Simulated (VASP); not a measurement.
# How the atoms of LaAlGe vibrate

LaAlGe in the tetragonal space group I4₁md, with a = 4.271 Å and c = 14.624 Å. Drawn are three of the zone-centre modes. The arrows give direction and relative size of each atom's displacement. Modes computed with LDA in VASP (8 × 8 × 8 k-points), at the computed lattice constants.

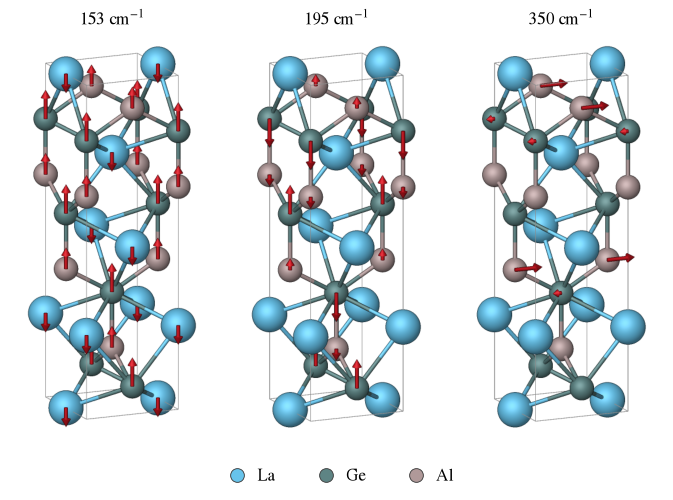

- The mode at 153 cm⁻¹: Ge has 49 % of the kinetic energy.
- The mode at 195 cm⁻¹: Ge has 93 % of the kinetic energy.
- The mode at 350 cm⁻¹ is twofold, so the motion can also point elsewhere; in it Al has 78 % of the kinetic energy.

Cost of the run (VASP, finite displacements, LDA, LaAlGe, 6 atoms, k-mesh 8×8×8, cutoff 450 eV): 18 min of wall time on 8 MPI ranks of Intel Xeon Platinum 8259CL at 2.50GHz (Skylake/Cascade Lake), shared host.
